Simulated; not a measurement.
# LuAs: phonon widths from electron–phonon coupling

LuAs (space group Fm3̄m, No. 225), a = 5.609 Å. Computed with PBEsol: phonons by linear response on 6 × 6 × 6 wavevectors and couplings interpolated to a 32 × 32 × 32 mesh, at the computed lattice constants. The area of each dot shows the half width of that phonon.

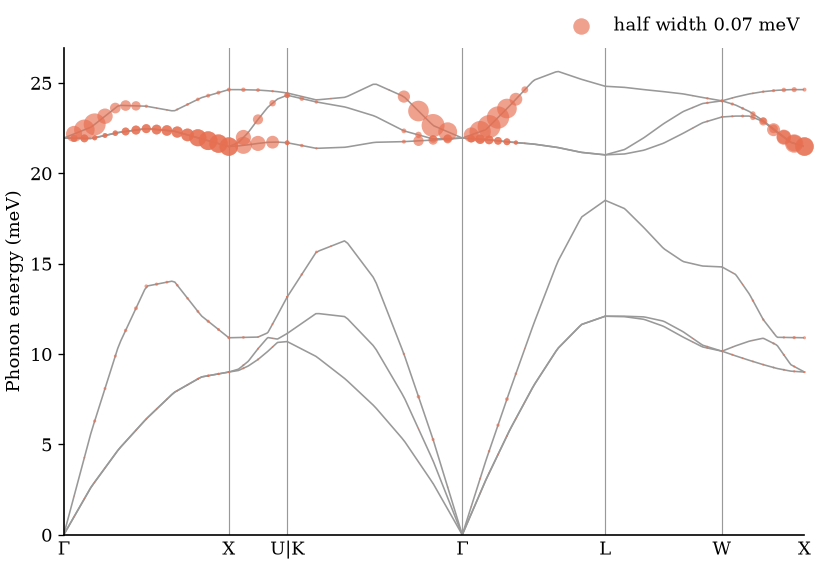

Phonons decay into electron–hole pairs, which gives them a width. The largest half width on these lines is 0.14 meV, for a phonon of 22.6 meV between Γ and K, about 17 % of the way from Γ. Dots stand at the 54 wavevectors for which widths are at hand; bare stretches of the lines say nothing on damping. Summed over the whole zone the coupling constant is λ = 0.12.

Cost of the run (DFPT phonons and electron-phonon coupling, PBEsol, LuAs, 2 atoms, k-mesh 18×18×18, cutoff 420 eV, q-mesh 6×6×6, dense mesh 32×32×32): 2.1 min of wall time on 1 × NVIDIA GB200 (shared by up to 2 runs) with 16 threads of Arm Neoverse V2, shared host.
